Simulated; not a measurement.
# Atoms in BeBr₂

BeBr₂, orthorhombic, space group Ibam (No. 72), a = 5.776 Å, b = 10.725 Å and c = 5.559 Å. Cell and atoms were relaxed with r²SCAN.

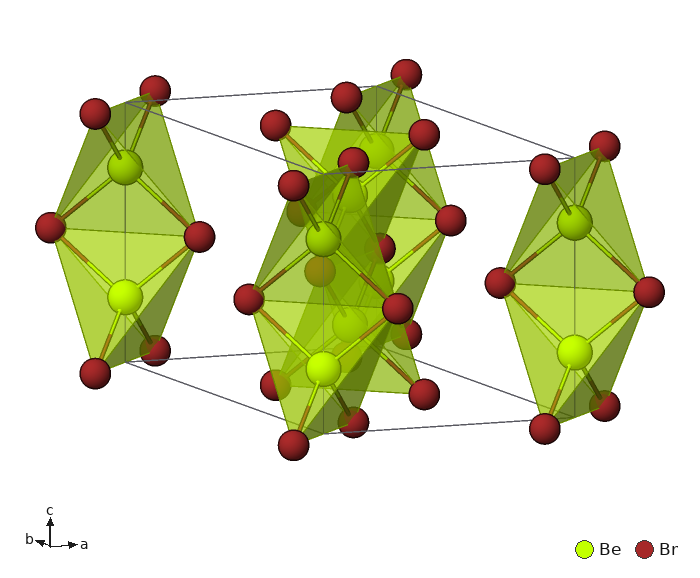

The Be atoms sit inside the shaded polyhedra. The frame is the conventional cell. Atoms beyond the cell are drawn where they complete the neighbours of those inside.

Each Be has four Br neighbours, 2.19 Å away, at the corners of a distorted tetrahedron. The BeBr₄ tetrahedra share edges with one another. Each Br is bound to two Be. The bonds drawn link the atoms into chains.

The conventional cell holds 4 formula units in 344.4 Å³, which makes a density of 3.26 g/cm³. Whether BeBr₂ takes this structure at room conditions isn't tested here.

Run time: 86 s on 1 thread of Arm Neoverse V2, shared host (cell relaxation, r2SCAN, BeBr2, 6 atoms, k-mesh 7×7×7, cutoff 500 eV).
